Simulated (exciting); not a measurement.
# The O K absorption edge of LiLuO₂, electron and core hole interacting

LiLuO₂ in the trigonal space group R3̄m, a = 3.274 Å and c = 15.098 Å. The absorbing O atom has three Lu at 2.22 Å and three Li at 2.32 Å as nearest neighbours. The O K edge comes from the Bethe–Salpeter equation on LDA bands in exciting, an all-electron program, with 24 empty bands on 4 × 4 × 4 k-points and a Lorentzian half width of 0.45 eV. The legend names which part of the interaction between the excited electron and the core hole is kept.

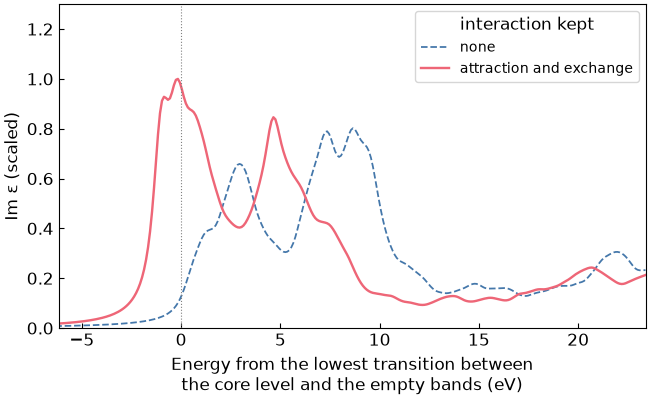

In the range drawn the curve without any interaction is highest at 7.3 and 8.7 eV, the one with the full interaction at −0.2 eV. Of the absorption drawn, the part below 3 eV rises from 17 to 41 %: the attraction between the electron and the hole moves weight down. The maximum at −0.8 eV lies under the onset: there the electron is bound to the core hole. On 64 k-points such energies aren't converged. Fine structure above the first lines is partly a ripple of the mesh. The computed onset is no measured edge energy, so only energy differences are shown. The structure is taken as given: this run doesn't tell whether it is the form that the compound takes at room conditions.

Measured cost of this study's runs, whether or not they are used above (exciting, LDA, LAPW, LiLuO2, 4 atoms, k-mesh 4×4×4), on shared hosts:

| run | empty bands | hardware | runs | wall time |
| --- | --- | --- | --- | --- |
| SCF | – | 4 MPI ranks of Arm Neoverse V1 | 2 | 30 to 34 s each |
| core-level BSE | 24 | 4 MPI ranks of Arm Neoverse V1 | 1 | 13 min |
| independent-particle core spectrum, from stored matrix elements | 24 | 4 threads of Arm Neoverse V1 | 1 | 3 s |

Each time is that of one step. Some steps read the files of earlier runs, which need not all be listed here.
